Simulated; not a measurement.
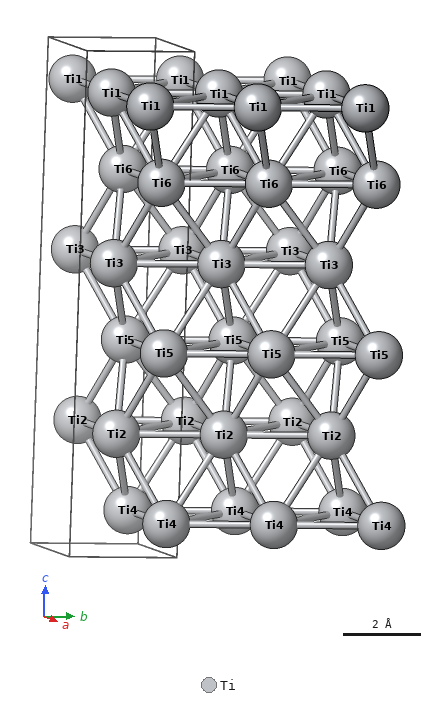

The input geometry (ball-and-stick view of the cell of the calculation, set on other vectors, repeated 2 × 3 × 1, seen slightly off an axis; atoms are numbered from 1 in the order of the input). Near neighbours in the crystal (not all of them lie inside the picture): Ti has 12 Ti at 2.49 to 3.10 Å.

# Ti: single-point calculation

The run: single-point calculation of Ti (P-1, 6 atoms in the cell). Method and program: DFT LDA, scalar-relativistic, plane waves, PAW, PAW set soft_1, no spin polarisation.

The structure derives from an entry of the Crystallography Open Database. Figures and captions count atoms from 1; the log counts them from 0 in places.

### Output
```
Warning: [file] the record states the generating functional pbe (its physics header spells it `PBE`), which answers neither for hamiltonian.xc's functional nor for the lda family's — results may be inconsistent (PPs are generated against a specific XC)
Engine: dft, x86_64-unknown-linux-gnu
Pseudopotentials: kind: paw
Pseudopotential: Ti, paw, valence charge 12, recommended cutoff 420 eV (normal), [file]
Functional definition: SPW92
  exchange = slater_x
  correlation = pw_c
Crystal: 6 atoms, lattice volume = 96.620 Å³
Basis set: ecut = 520 eV, 2617 PW (Γ)
Bands: 44, of which v1, the nominal top of the filled ones, is band 36 counted from 1 (35 counted from 0)
Symmetry: 2 space group operations
Space group: P-1 (ITA 2), of the structure as read, at distance tolerance 4.6e-5 Å
k-points: 579 of 1156
Non-local potential: Ti, projectors of the file, l = 0: 3, l = 1: 2, l = 2: 3, l = 3: 1
PAW form: soft (Blöchl's): semilocal exchange-correlation on the pseudo side does not see the compensation charge
PAW frozen core: Ti, regenerated for the run's functional, and the local potential with it (the file was generated under x = pbe(κ = 0.804, μ = 0.2195149727645171), c = pbe(β = 0.06672455060314922))
PAW one-centre angular grid: Ti, 590 points (default); XC on 64 Gauss nodes
Initial density: superposition of atomic densities (chi_scale 0.1, normalization cell)
Initial wavefunctions: pseudopotential atomic-orbital guess
Functional: x = slater, c = lda
SCF iter   1: F=—  HF=-14702.863570 eV  |F-HF|=—  |Δ(HF+E_count)|=         —  Δρ=5.97e-2  dr2=4.89e0  ethr=3.10e-3  ⟨swp⟩=5.6  Hψ=87058  notcnv=0
preconditioner: auto → Kerker (q_TF=auto, 2.598 Å⁻¹)  [metal: Δε(μ)=0.002 eV  Ē_g=2.747 eV  σ=0.150 eV  W_gap=0.01  n_scr=24 (ndim 8)  ℏωp=18.5 eV  f_vac=0.000  D(μ)=6.53/eV (n_scr^D=76)]
SCF iter   2: F=—  HF=-14701.912982 eV  |F-HF|=—  |Δ(HF+E_count)|=   9.51e-1  Δρ=2.69e-2  dr2=1.07e0  ethr=3.10e-3  ⟨swp⟩=2.3  Hψ=41193  notcnv=0  defer=445
SCF iter   3: F=—  HF=-14701.683597 eV  |F-HF|=—  |Δ(HF+E_count)|=   2.29e-1  Δρ=4.70e-3  dr2=1.57e-2  ethr=1.49e-3  ⟨swp⟩=2.2  Hψ=35821  notcnv=0  defer=445
SCF iter   4: F=—  HF=-14701.684534 eV  |F-HF|=—  |Δ(HF+E_count)|=   9.36e-4  Δρ=1.07e-3  dr2=1.06e-3  ethr=2.18e-5  ⟨swp⟩=2.1  Hψ=35605  notcnv=0  defer=418
SCF iter   5: F=—  HF=-14701.684441 eV  |F-HF|=—  |Δ(HF+E_count)|=   9.27e-5  Δρ=1.90e-4  dr2=3.43e-5  ethr=1.48e-6  ⟨swp⟩=2.2  Hψ=28759  notcnv=0  defer=413
SCF iter   6: F=—  HF=-14701.684439 eV  |F-HF|=—  |Δ(HF+E_count)|=   2.64e-6  Δρ=4.36e-5  dr2=2.62e-6  ethr=4.76e-8  ⟨swp⟩=2.0  Hψ=31426  notcnv=0  defer=413
SCF iter   7: F=—  HF=-14701.684438 eV  |F-HF|=—  |Δ(HF+E_count)|=   3.55e-7  Δρ=8.97e-6  dr2=1.27e-7  ethr=3.64e-9  ⟨swp⟩=2.5  Hψ=36258  notcnv=0  defer=413
SCF iter   8: F=-14701.684438 eV  HF=-14701.684438 eV  |F-HF|=5.05e-9  |Δ(HF+E_count)|=   1.68e-8  Δρ=2.68e-6  dr2=6.88e-9  ethr=1.39e-10  ⟨swp⟩=10.4  Hψ=136342  notcnv=0
SCF 1 converged in 8 iterations: F = -14701.684438 eV  dr2 = 6.88e-9
  greatest PAW one-centre occupation: 0.998 electrons in one spin orbital (limit 2), on the Ti atom at site 4 (counted from 0), in its partial waves of l = 0
```

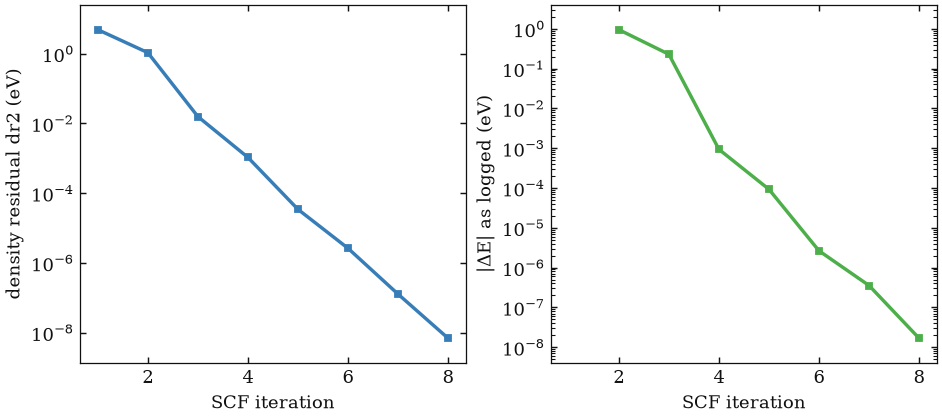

Convergence of the self-consistent field: density residual dr2 and size of the energy change against the SCF iteration. The residual falls at every step.

```
SCF converged after 8 iterations
Free energy (F): -14701.684438 eV
Harris-Foulkes:  -14701.684438 eV  (|F-HF|=5.05e-9)
Internal energy: -14701.594030 eV  (E = F + TS)
E sigma→0 (E₀):  -14701.639234 eV
Entropy (-TS):   -0.090408 eV (-15.068 meV/atom)
Fermi energy:    14.097435 eV
--- Per-component energies (eV) ---
  E_band       = -864.203737
  E_kinetic    = 1698.027064
  E_local      = -5024.153680  (includes V_loc(G=0)·N_el)
  E_nonlocal   = 391.391683
  E_hartree    = 1999.202075
  E_xc         = -693.626684
  E_vxc        = -873.982972  (∫ρ·V_xc dr)
  E_paw        = -5965.774619  (= ΣΔE_a)
  E_vpaw       = -1053.884697  (= ΣTr[D̂ρ^β])
  E_aug_tail   = -0.000164  (compensation charges beyond the density's cutoff)
  E_ewald      = -7108.615411
  E_core_change = 1.955704  (= ΣΔE_core)
  E_smearing   = -0.090408  (= −TS)
  E_closure    = -0.000000  (closes the sum)
  Σ components = -14701.684438   (vs F -14701.684438, Δ=0.00e0)
--- Forces (eV/Å), atoms counted from 1 ---
  atom   1  Ti    -0.03301880     0.16002468    -0.35662064
  atom   2  Ti     0.00459322    -0.00868367    -0.12744968
  atom   3  Ti     0.00391878    -0.00980675    -0.01325642
  atom   4  Ti     0.03301880    -0.16002468     0.35662064
  atom   5  Ti    -0.00391878     0.00980675     0.01325642
  atom   6  Ti    -0.00459322     0.00868367     0.12744968
  max |Σ_I F_I| component: 2.78e-17 eV/Å
--- Stress (GPa, compression-positive) ---
       -1.078749      -0.068665       0.107512
       -0.068665       0.069000      -0.845424
        0.107512      -0.845424       0.316400
  P = ⅓ Tr σ = -0.2311 GPa (-2.311 kbar)
--- Band table (eV; the first three rows and the last of 579) ---
  k-point 0: bands = ["-41.9664", "-41.9112", "-41.8685", "-41.8081", "-41.7724", "-41.6492", "-18.9719", "-18.7539", "-18.7153", "-18.2808", "-18.2176", "-18.1640", "-18.1591", "-18.1280", "-18.1229", "-18.0897", "-18.0821", "-18.0591", "-18.0559", "-17.9750", "-17.9666", "-17.9638", "-17.9344", "-17.8616", "7.9315", "8.8696", "8.9098", "10.7719", "10.8245", "11.3886", "14.1865", "14.2984", "14.3531", "14.5943", "14.7984", "14.8101", "14.8167", "14.8185", "14.8615", "14.9337", "14.9580", "14.9896", "15.2033", "15.2827"]
  k-point 1: bands = ["-41.9657", "-41.9150", "-41.8611", "-41.8154", "-41.7692", "-41.6493", "-18.9562", "-18.8342", "-18.6191", "-18.3665", "-18.1640", "-18.1593", "-18.1560", "-18.1278", "-18.1223", "-18.0892", "-18.0832", "-18.0594", "-18.0551", "-17.9758", "-17.9705", "-17.9649", "-17.9343", "-17.8641", "7.9929", "8.4916", "9.3642", "10.3761", "11.0849", "11.3770", "14.1061", "14.3110", "14.5136", "14.6261", "14.7730", "14.7927", "14.8046", "14.8173", "14.9229", "14.9438", "14.9595", "15.0223", "15.1218", "15.1925"]
  k-point 2: bands = ["-41.9649", "-41.9184", "-41.8523", "-41.8241", "-41.7666", "-41.6495", "-18.9171", "-18.9007", "-18.5216", "-18.4630", "-18.1639", "-18.1594", "-18.1306", "-18.1218", "-18.1172", "-18.0888", "-18.0843", "-18.0597", "-18.0543", "-17.9799", "-17.9739", "-17.9650", "-17.9343", "-17.8666", "8.1338", "8.2365", "9.8731", "9.8806", "11.1963", "11.3574", "14.0757", "14.2852", "14.6389", "14.7545", "14.7765", "14.8000", "14.8117", "14.8308", "14.9192", "14.9195", "14.9637", "15.0003", "15.0534", "15.1170"]
  k-point 578: bands = ["-41.8062", "-41.7828", "-41.7596", "-41.7518", "-41.6831", "-41.5671", "-18.8678", "-18.8509", "-18.7973", "-18.7263", "-18.6909", "-18.6351", "-18.4728", "-18.4246", "-18.3664", "-18.3313", "-18.2977", "-18.2625", "-18.2374", "-18.2303", "-18.1749", "-18.1034", "-18.0712", "-17.9254", "11.3352", "11.4540", "11.5277", "11.7923", "11.8881", "11.9202", "12.4001", "12.7228", "13.1105", "13.2137", "13.2396", "13.9515", "14.3444", "14.6761", "14.8086", "15.1926", "15.3589", "15.4305", "15.6864", "15.9321"]
```

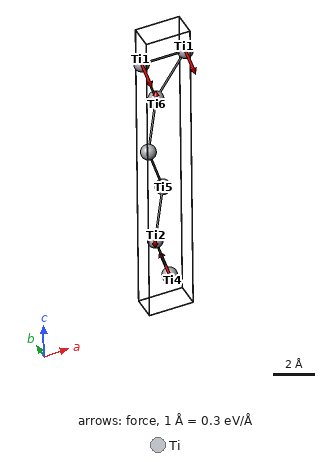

Forces on the atoms as red arrows (ball-and-stick view of the cell of the calculation, set on other vectors, seen slightly off an axis; atoms are numbered from 1 in the order of the input); the smallest are left out. The largest act on Ti1, Ti4 (0.39 eV/Å); Ti2, Ti6 (0.13 eV/Å). The geometry is not a stationary point of this energy.

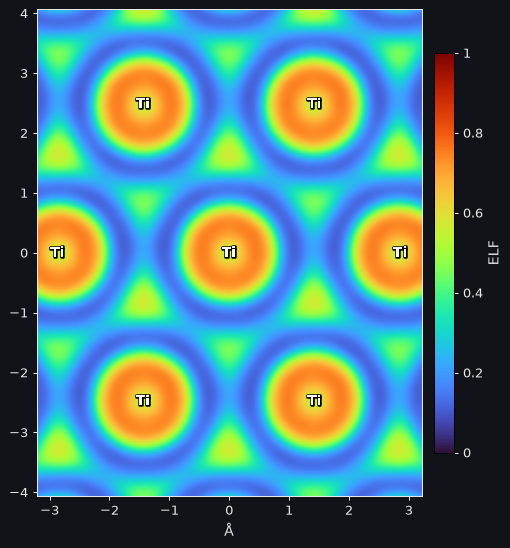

Electron localisation function on the (001) plane of the conventional cell. Ti–Ti (2.86 Å): the ELF is about 0.25 at the midpoint (no shared electron pair). The strong features right at Ti lie inside the PAW spheres (semicore, d or f shells) and say nothing about bonding. The fields are those of the smooth PAW valence density.

This output came from the following input.

### The input
```yaml
crystal:
  lattice:
    - [-1.4318407282, -2.4800208895, 0.0]
    - [1.4318407281, -2.4800208896, 0.0]
    - [0.1193200606, -2.686689297, 13.604708223]
  atoms:
    - { symbol: Ti, position: [0.208325, 0.1319347222, 0.9166833333] }
    - { symbol: Ti, position: [0.5416583333, 0.5208236111, 0.2500166667] }
    - { symbol: Ti, position: [0.3749916667, 0.3263791667, 0.58335] }
    - { symbol: Ti, position: [0.2916583333, 0.2847125, 0.08335] }
    - { symbol: Ti, position: [0.1249916667, 0.0902680556, 0.4166833333] }
    - { symbol: Ti, position: [-0.041675, -0.1041763889, 0.7500166667] }
basis:
  ecutwfc: 520.0
kpoints:
  mp_grid: { grid: [17, 17, 4] }
hamiltonian:
  xc: lda
  pseudopotentials: { kind: paw, paw: { folder: soft_1 } }
scf:
  occupations: { method: gaussian, width: 0.15 }
output:
  forces: true
  stress: true
  eigenvalues: true
  write_density: true
  write_potential: true
  elf: true
  volumetric_format: npy
```

Run as:
```bash
dft run input.yaml --threads 4 --pin off --max-ram 8192MiB --backend cpu --events-out ev --progress --plain --runs-dir out
```

### Key numbers

| quantity | value |
| --- | --- |
| outcome | converged |
| space group (tolerance 0.01 Å) | P-1 (2) |
| electrons treated | 72 |
| free energy | −14701.6844 eV |
| Fermi energy | 14.097 eV |
| gap on the k-point mesh | none (metallic) |
| pressure | −0.23 GPa |
| largest force (length of the vector) | 0.392 eV/Å |
| hardware | 4 threads of Intel Xeon (Sapphire Rapids), 32 GiB of memory available, shared host |
| wall time | 46 s (CPU time 2.9 min) |
| peak memory | 2.2 GiB |

### Remarks

The program warns: the PAW datasets were made with another functional.
